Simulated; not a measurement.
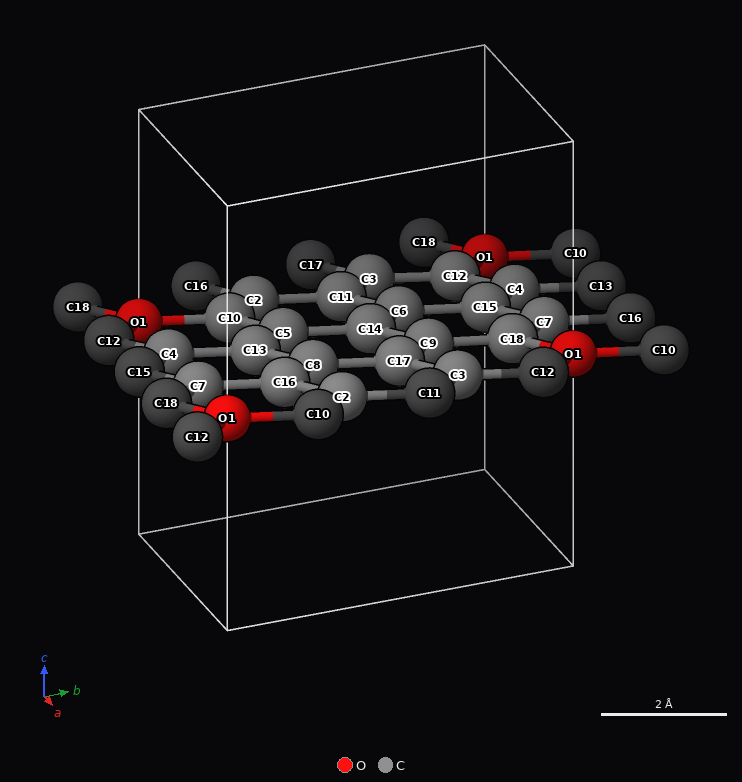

Fig. 1: The structure (ball-and-stick view of the cell of the calculation, with the vacuum cut short, seen slightly off an axis; neighbours outside the cell are drawn fainter; atoms are numbered from 1 in the order of the input). Near neighbours in the crystal (not all of them lie inside the picture): O has 3 C at 1.49 Å; C has 3 C at 1.39 to 1.43 Å; C has 2 C at 1.39 Å and 1 O at 1.49 Å.

# Run report: C₁₇O, single-point calculation

System: C₁₇O (slab, 18 atoms in the cell).
Method: DFT PBE+D3(BJ), scalar-relativistic, plane waves, PAW, no spin polarisation.

The structure derives from a Materials Project entry. It belongs to a series of runs on one base structure; here: O in place of C. Figures and captions count atoms from 1; the log counts them from 0 in places.

Input:
```yaml
crystal:
  lattice:
    - [7.3971292536, -8.7e-09, 0.0]
    - [-3.6985646193, 6.406101853, 0.0]
    - [0.0, 0.0, 18.0]
  atoms:
    - { symbol: O, position: [0.0, 0.0, 0.5000000971] }
    - { symbol: C, position: [-0.0010554961, 0.3324650093, 0.4999999885] }
    - { symbol: C, position: [-0.0010554961, 0.6664794945, 0.4999999885] }
    - { symbol: C, position: [0.3335205055, 0.0010554961, 0.4999999885] }
    - { symbol: C, position: [0.3335205055, 0.3324650094, 0.4999999885] }
    - { symbol: C, position: [0.3333333333, 0.6666666667, 0.4999999927] }
    - { symbol: C, position: [0.6675349907, 0.0010554961, 0.4999999885] }
    - { symbol: C, position: [0.6666666667, 0.3333333333, 0.4999999868] }
    - { symbol: C, position: [0.6675349907, 0.6664794945, 0.4999999885] }
    - { symbol: C, position: [0.1163363154, 0.2326726309, 0.5000000127] }
    - { symbol: C, position: [0.1119571358, 0.5559785679, 0.4999999876] }
    - { symbol: C, position: [0.1163363154, 0.8836636846, 0.5000000127] }
    - { symbol: C, position: [0.4456881845, 0.2228440923, 0.4999999972] }
    - { symbol: C, position: [0.4440214321, 0.5559785679, 0.4999999876] }
    - { symbol: C, position: [0.4440214321, 0.8880428642, 0.4999999876] }
    - { symbol: C, position: [0.7771559077, 0.2228440923, 0.4999999972] }
    - { symbol: C, position: [0.7771559077, 0.5543118155, 0.4999999972] }
    - { symbol: C, position: [0.7673273691, 0.8836636846, 0.5000000127] }
basis:
  ecutwfc: 600.0
  fft_grid_basis: typed
kpoints:
  mp_grid: { grid: [9, 9, 1] }
hamiltonian:
  xc: pbe
  dispersion: d3bj
scf:
  occupations: { method: gaussian, width: 0.05 }
output:
  forces: true
  eigenvalues: true
  band_densities:
    - { e_range: [-2.0, -1.0] }
    - { e_range: [-1.0, -0.5] }
    - { e_range: [-0.5, -0.25] }
    - { e_range: [-0.25, 0.0] }
    - { e_range: [0.0, 0.25] }
    - { e_range: [0.25, 0.5] }
    - { e_range: [0.5, 1.0] }
    - { e_range: [1.0, 1.5] }
  band_residual_tolerance: 1.0e-05
  write_potential: true
  elf: true
  write_density: true
  volumetric_format: npy
efield:
  axis: 3
  dipole_correction: true
  ramp_width: 0.04
checkpoint:
  read: start.run
  write: ck
  compress: false
  write_wavefunctions: false
  write_every: 100000
```

Machine: 2 threads of Intel Xeon @ 2.50GHz (Skylake/Cascade Lake), 32 GiB of memory available, shared host.

Command:
```bash
dft run input.yaml --threads 2 --pin off --max-ram 4423MiB --backend cpu --events-out ev --progress --plain --runs-dir out
```

Output:
```
Warning: checkpoint.read: spin treatment differs: saved collinear, current unpolarized; the saved charge density seeds this run and the saved magnetisation is not carried: this deck is unpolarised; the saved density holds an absolute magnetisation of 4.6e-6 μB; saved orbitals and DFT+U occupations are not carried; the saved PAW projector densities are carried summed over spin
Engine: dft, x86_64-unknown-linux-gnu
Pseudopotentials: kind: paw
Pseudopotential: O, paw, valence charge 6, recommended cutoff 420 eV (normal), O.paw
Pseudopotential: C, paw, valence charge 4, recommended cutoff 420 eV (normal), C.paw
Functional definition: PBE
  parameter kappa = 0.804
  parameter beta = 0.06672455060314922
  exchange = pbe_x(kappa = kappa, mu = beta*pi^2/3)
  correlation = pbe_c(beta = beta)
Crystal: 18 atoms, lattice volume = 852.962 Å³
Basis set: ecut = 600 eV, 28469 PW (Γ), exchange–correlation on 120×120×288 points (8 copies of the dense FFT grid, shifted against one another)
Bands: 55, of which v1, the nominal top of the filled ones, is band 37 counted from 1 (36 counted from 0)
Symmetry: 6 space group operations
k-points: 12 of 81 (time reversal used)
Non-local potential: O, projectors of the file, l = 0: 2, l = 1: 2, l = 2: 1
Non-local potential: C, projectors of the file, l = 0: 2, l = 1: 2, l = 2: 1
PAW form: soft (Blöchl's): semilocal exchange-correlation on the pseudo side does not see the compensation charge
PAW one-centre angular grid: O, 110 points (default); XC on 64 Gauss nodes
PAW one-centre angular grid: C, 110 points (default); XC on 64 Gauss nodes
Initial density: read from a saved state, or passed on in memory by an earlier SCF of this step, an earlier step, the calling program or the single point that the run made first
Initial wavefunctions: pseudopotential atomic-orbital guess
Functional: x = pbe(κ = 0.804, μ = 0.2195149727645171), c = pbe(β = 0.06672455060314922)
iter 1 solved again at ethr=5.06e-7 eV; its pass at ethr=3.10e-3 eV (dr2=3.75e-4 eV) is discarded
SCF iter   1: F=—  HF=-4829.502967 eV  |F-HF|=—  |Δ(HF+E_count)|=         —  Δρ=1.52e-4  dr2=2.19e-4  ethr=5.06e-7  p=0.000 e·Å  D=1.70e-8 V/Å  ΔV_dip=-0.00 eV  dr2_dipole=8.77e-15  V_vac-E_F(+/−)=3.86/3.86 eV  ⟨swp⟩=9.1  Hψ=7816  notcnv=0  defer=12
efield: sawtooth ramp at fractional position 0.9800 (handed on by an earlier solve), width 0.0400; the density the first Hamiltonian is built on has a dipole p = 0.000 e·Å; the dipole correction subtracts the counter field D = 1.70e-8 V/Å, which shifts the + side's vacuum level by -0.00 eV against the − side's; the planar-averaged density in the ramp window peaks in size at 5.1e-8 e/Å³
preconditioner: auto → LDOS  [insulator: Δε(μ)=0.119 eV  Ē_g=13.842 eV  σ=0.050 eV  W_gap=0.90  n_scr=82 (ndim 8)  ℏωp=10.8 eV  f_vac=0.776  D(μ)=2.11/eV (n_scr^D=2)  ε∞_Penn≈1.6  β→1.0]
SCF iter   2: F=—  HF=-4829.502852 eV  |F-HF|=—  |Δ(HF+E_count)|=   1.15e-4  Δρ=1.13e-4  dr2=1.06e-4  ethr=2.96e-7  p=-0.000 e·Å  D=-1.43e-8 V/Å  ΔV_dip=0.00 eV  dr2_dipole=5.86e-15  V_vac-E_F(+/−)=3.86/3.86 eV  ⟨swp⟩=2.4  Hψ=1326  notcnv=0  defer=65
SCF iter   3: F=—  HF=-4829.502886 eV  |F-HF|=—  |Δ(HF+E_count)|=   3.38e-5  Δρ=3.05e-5  dr2=6.83e-6  ethr=1.44e-7  p=-0.000 e·Å  D=-9.05e-11 V/Å  ΔV_dip=0.00 eV  dr2_dipole=4.05e-16  V_vac-E_F(+/−)=3.86/3.86 eV  ⟨swp⟩=2.0  Hψ=1011  notcnv=0  defer=69
SCF iter   4: F=—  HF=-4829.503071 eV  |F-HF|=—  |Δ(HF+E_count)|=   1.85e-4  Δρ=1.11e-5  dr2=9.72e-7  ethr=9.23e-9  p=-0.000 e·Å  D=-1.13e-9 V/Å  ΔV_dip=0.00 eV  dr2_dipole=1.36e-14  V_vac-E_F(+/−)=3.86/3.86 eV  ⟨swp⟩=2.0  Hψ=867  notcnv=0  defer=69
SCF iter   5: F=—  HF=-4829.503075 eV  |F-HF|=—  |Δ(HF+E_count)|=   4.57e-6  Δρ=4.53e-6  dr2=1.14e-7  ethr=1.31e-9  p=0.000 e·Å  D=2.60e-8 V/Å  ΔV_dip=-0.00 eV  dr2_dipole=2.35e-15  V_vac-E_F(+/−)=3.86/3.86 eV  ⟨swp⟩=2.0  Hψ=966  notcnv=0  defer=69
iter 6 met the thresholds in force, and the SCF goes on: an eigenvalue changes by 14.82 meV, over its tolerance of 10.00 meV (output.eigenvalues, Limitations)
SCF iter   6: F=-4829.503078 eV  HF=-4829.503078 eV  |F-HF|=3.70e-7  |Δ(HF+E_count)|=   2.55e-6  Δρ=2.14e-6  dr2=4.14e-8  ethr=1.35e-10  p=0.000 e·Å  D=1.52e-8 V/Å  ΔV_dip=-0.00 eV  dr2_dipole=4.57e-15  V_vac-E_F(+/−)=3.86/3.86 eV  ⟨swp⟩=41.0  Hψ=7731  notcnv=0
SCF iter   7: F=-4829.503078 eV  HF=-4829.503078 eV  |F-HF|=5.06e-8  |Δ(HF+E_count)|=   3.41e-7  Δρ=4.22e-7  dr2=1.03e-9  ethr=5.59e-11  p=0.000 e·Å  D=2.47e-8 V/Å  ΔV_dip=-0.00 eV  dr2_dipole=1.84e-17  V_vac-E_F(+/−)=3.86/3.86 eV  ⟨swp⟩=25.1  Hψ=6366  notcnv=0
SCF 1 converged in 7 iterations: F = -4829.503078 eV  dr2 = 1.03e-9
  greatest PAW one-centre occupation: 0.841 electrons in one spin orbital (limit 2), on the O atom at site 0 (counted from 0), in its partial waves of l = 0
WARN: The input density's exchange-correlation potential varies sharply where the density is thin. Do not read a vacuum level from v_tot or v_xc, or from such a field of the output density. On a cell that repeats whose density bears no net charge and no dipole along the vacuum's axis use v_es (v_loc + v_h of the components); under efield.dipole_correction with no amplitude use v_es + v_field, which holds any external_charges[].barrier, or the levels of the report's work_function block, which leave it out; under a non-zero efield.amplitude the vacuum is tilted and has no level; on a cell that repeats and bears such a dipole with no correction it is tilted too, and efield.dipole_correction with no amplitude gives each side of its ramp a level where efield: is served; in a cell that repeats whose density bears a net charge (total_charge, or a fill off its count) it is curved and has none; of a slab under crystal.periodic whose density bears no net charge use v_es, which has a level on each side, short of where the two are joined; of another it falls or rises all the way out and has none; of a slab beside external_charges read slab_vacuum_level instead, which it has where they leave it neutral. The grid or the basis barely resolves most such structure, and the values can differ between equally converged runs; as a rule a tighter scf.convergence.dr2_threshold does not remove it. Where the density itself ripples (under the LDA too) a higher basis.ecutwfc lessens it. The files hold the spikes' plane waves up to the density's cutoff. Files: v_tot and the like, and their columns of v_z.tsv (output.write_potential); v_xc and the like, and their columns of v_comp_z.tsv (output.write_potential_components); where files of the output density stand in their place, no point of their own thin density is over the threshold below, and this is of outcome.potential() and, of a run that writes arrays (npy), the arrays of these names. Measured: with its Gaussian average of σ = 0.25 Å subtracted twice, the exchange-correlation potential is over 0.1 eV at 7 of the grid points where the equally averaged density (valence and model cores) is under 1e-3 e/Å³, and 0.124 eV at the most among them, at an averaged density of 3.0e-7 e/Å³. See output.write_potential in the manual, Limitations
SCF converged after 7 iterations
an eigenvalue changed by more than its tolerance at an iteration that met the thresholds in force, so the SCF went on 1 time: the last check found none over its tolerance
Free energy (F): -4829.503078 eV
Harris-Foulkes:  -4829.503078 eV  (|F-HF|=5.06e-8)
Internal energy: -4829.500293 eV  (E = F + TS)
E sigma→0 (E₀):  -4829.501686 eV
Entropy (-TS):   -0.002785 eV (-0.155 meV/atom)
Fermi energy:    -1.734080 eV
Dipole field:    D = 0.000000 V/Å  (p = 0.000000 e·Å, saw-weighted, corrected)
Work function:   Φ+ = 3.8579 eV   Φ− = 3.8579 eV
Levels:          The Fermi level and band energies are counted from a zero that moves with the ramp; work functions are not
--- Per-component energies (eV) ---
  E_band       = -872.210944
  E_kinetic    = 1718.650389
  E_local      = -27896.714256  (includes V_loc(G=0)·N_el)
  E_nonlocal   = 512.399334
  E_hartree    = 13022.756519
  E_xc         = -886.258771
  E_vxc        = -1099.868547  (∫ρ·V_xc dr)
  E_paw        = -1847.668412  (= ΣΔE_a)
  E_vpaw       = -152.191417  (= ΣTr[D̂ρ^β])
  E_aug_tail   = 0.000648  (compensation charges beyond the density's cutoff)
  E_efield     = 0.000000  (sawtooth field / dipole correction)
  E_vefield    = -0.000000  (∫n·V_field dr)
  E_ewald      = 10548.880119
  E_disp       = -1.545864  (pairwise vdW)
  E_smearing   = -0.002785  (= −TS)
  E_closure    = -0.000000  (closes the sum)
  Σ components = -4829.503078   (vs F -4829.503078, Δ=0.00e0)
--- Forces (eV/Å), atoms counted from 1 ---
  atom   1  O     -0.00000000     0.00000000     0.00000179
  atom   2  C      0.00540236    -0.00423532     0.00000228
  atom   3  C     -0.00096671     0.00679624     0.00000228
  atom   4  C     -0.00636907    -0.00256092     0.00000228
  atom   5  C     -0.00540236    -0.00423532     0.00000228
  atom   6  C      0.00000000    -0.00000000    -0.00000111
  atom   7  C      0.00636907    -0.00256092     0.00000228
  atom   8  C     -0.00000000     0.00000000     0.00000223
  atom   9  C      0.00096671     0.00679624     0.00000228
  atom  10  C      0.00000000     0.01014288    -0.00000276
  atom  11  C      0.00059831     0.00034544    -0.00000134
  atom  12  C      0.00878399    -0.00507144    -0.00000276
  atom  13  C      0.00733489     0.00423480    -0.00000149
  atom  14  C     -0.00059831     0.00034544    -0.00000134
  atom  15  C     -0.00000000    -0.00069087    -0.00000134
  atom  16  C     -0.00733489     0.00423480    -0.00000149
  atom  17  C     -0.00000000    -0.00846960    -0.00000149
  atom  18  C     -0.00878399    -0.00507144    -0.00000276
  max |Σ_I F_I| component: 1.65e-7 eV/Å
--- Band table (eV; the first three rows and the last of 12) ---
  k-point 0: bands = ["-27.1308", "-21.3107", "-19.7769", "-19.7769", "-19.1864", "-19.1864", "-19.0583", "-16.4544", "-15.4825", "-15.4825", "-15.1406", "-13.7712", "-13.7712", "-12.7712", "-12.4909", "-12.4909", "-12.0795", "-12.0795", "-11.9990", "-10.7312", "-9.2194", "-9.2194", "-8.7496", "-8.6265", "-8.1319", "-8.1319", "-7.9441", "-7.1658", "-7.1658", "-6.7434", "-6.7434", "-6.6664", "-5.7594", "-5.7594", "-3.8724", "-2.2844", "-2.2556", "-2.2556", "-0.0421", "0.6618", "1.2004", "1.9380", "2.3882", "2.6737", "2.6737", "2.7928", "2.7928", "2.9062", "3.2256", "3.2256", "3.5500", "4.1208", "4.6456", "4.6833", "4.6833"]
  k-point 1: bands = ["-27.1306", "-21.3048", "-19.8722", "-19.8579", "-19.3604", "-19.0467", "-18.6690", "-16.6689", "-15.7365", "-15.3325", "-15.0986", "-13.8171", "-13.5945", "-13.1978", "-12.6910", "-12.6458", "-11.9429", "-11.8184", "-11.2919", "-10.7131", "-9.3255", "-9.2668", "-8.7829", "-8.7057", "-8.2104", "-8.1734", "-7.9027", "-7.3784", "-7.2968", "-6.8487", "-6.5489", "-6.2240", "-5.8894", "-5.8228", "-3.9931", "-2.8782", "-2.1566", "-1.6720", "0.0437", "0.5241", "1.2475", "1.9201", "1.9876", "2.2045", "2.4333", "2.9129", "3.2051", "3.2290", "3.2953", "3.5893", "3.6828", "3.9805", "4.1658", "4.3591", "4.3613"]
  k-point 2: bands = ["-27.1299", "-21.2858", "-20.1223", "-19.9928", "-19.2998", "-18.7369", "-18.1316", "-17.0830", "-16.2407", "-15.0865", "-15.0326", "-14.3692", "-13.4610", "-13.3029", "-12.9434", "-12.5655", "-11.3988", "-11.3863", "-10.6643", "-10.5084", "-9.5732", "-9.4000", "-8.9223", "-8.8685", "-8.4240", "-8.3464", "-7.7236", "-7.7235", "-7.4772", "-6.7051", "-6.2610", "-6.1794", "-6.0003", "-5.6852", "-4.2673", "-3.4864", "-1.9512", "-1.0901", "0.1844", "0.2649", "1.2330", "1.3862", "1.6669", "2.1105", "2.5684", "3.0801", "3.0970", "3.4397", "3.4650", "3.6585", "3.7283", "4.0713", "4.1075", "4.1387", "4.3004"]
  k-point 11: bands = ["-27.1284", "-21.0874", "-20.8975", "-19.7974", "-18.8517", "-18.5508", "-17.3847", "-16.9769", "-16.4522", "-15.9647", "-15.6553", "-15.6541", "-13.0008", "-12.8494", "-12.5368", "-11.8942", "-10.8040", "-10.6300", "-10.5269", "-10.2357", "-9.9843", "-9.7318", "-8.8788", "-8.7382", "-8.7041", "-8.5932", "-8.1999", "-7.5214", "-7.3374", "-7.1523", "-7.1038", "-6.1695", "-5.8343", "-4.9584", "-4.5698", "-4.2579", "-1.8624", "-0.6464", "-0.5686", "0.7739", "0.9145", "1.7702", "1.8752", "2.2693", "2.3531", "2.4086", "3.0649", "3.1243", "3.1521", "3.1729", "3.5987", "3.6027", "3.6151", "4.1073", "4.6650"]
--- Band densities, each state counted as filled ---
  window                                       electrons  max residual (eV)  cut levels
  e_range: [-2, -1]                             0.444444             1.6e-9           0
  e_range: [-1, -0.5]                           0.074074             1.6e-9           0
  e_range: [-0.5, -0.25]                        0.296296             2.1e-9           0
  e_range: [-0.25, 0]                           1.679012             3.1e-9           0
  e_range: [0, 0.25]                            0.148148             2.7e-8           0
  e_range: [0.25, 0.5]                          0.148148             2.1e-6           0
  e_range: [0.5, 1]                             0.444444             2.8e-6           0
  e_range: [1, 1.5]                             1.580247             2.2e-6           0
```

File band_densities.tsv:
```
# window	n_electrons	max_residual_ev	n_cut_levels
# fermi_ev = -1.734080
# range_zeros_ev = -1.734080
# range_zeros_ev: from where a range's energies are measured, in spin up and in spin down where the run solves two channels
e_range_-2_-1	0.444444	1.641e-9	0
e_range_-1_-0.5	0.074074	1.623e-9	0
e_range_-0.5_-0.25	0.296296	2.055e-9	0
e_range_-0.25_0	1.679012	3.074e-9	0
e_range_0_0.25	0.148148	2.738e-8	0
e_range_0.25_0.5	0.148148	2.109e-6	0
e_range_0.5_1	0.444444	2.838e-6	0
e_range_1_1.5	1.580247	2.197e-6	0
```

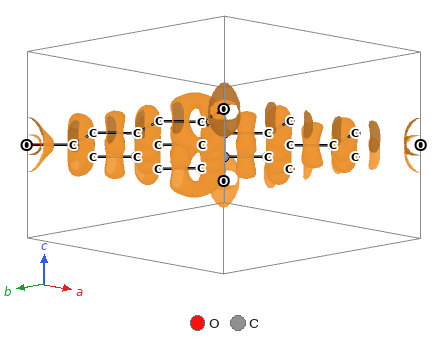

Fig. 2: Isosurface of the electron localisation function at 0.75 (orange), seen at an oblique angle. Only the valence region is drawn (cores and ρ < 0.01 e/Å³ removed). Sticks mark near contacts. Counts are for one cell; the picture repeats the cell along the surface.  Values along the shortest contacts: The fields are those of the smooth PAW valence density.

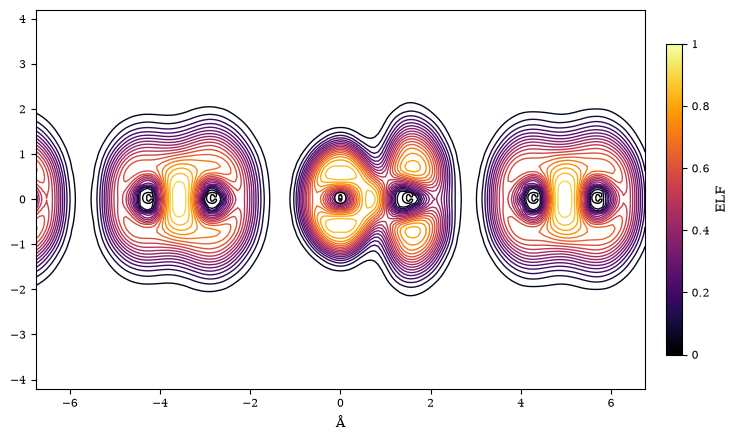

Fig. 3: Electron localisation function on the (110) plane of the calculation cell, a cut from vacuum to vacuum. The section cuts through O and C sites. C–O (1.49 Å): the ELF peaks at about 0.90 between the atoms (a shared but strongly polarised pair).

Key numbers:

- outcome: converged
- electrons treated: 74
- free energy: −4829.5031 eV
- work function, top face: 3.86 eV
- work function, bottom face: 3.86 eV
- Fermi energy: −1.734 eV
- gap on the k-point mesh: none (metallic)
- work function (upper face): 3.86 eV
- largest force (length of the vector): 0.010 eV/Å
- wall time: 97 s (CPU time 3.1 min)
- peak memory: 1.8 GiB

Remarks:

Notes on the run: the exchange-correlation potential is rough where the density is thin.
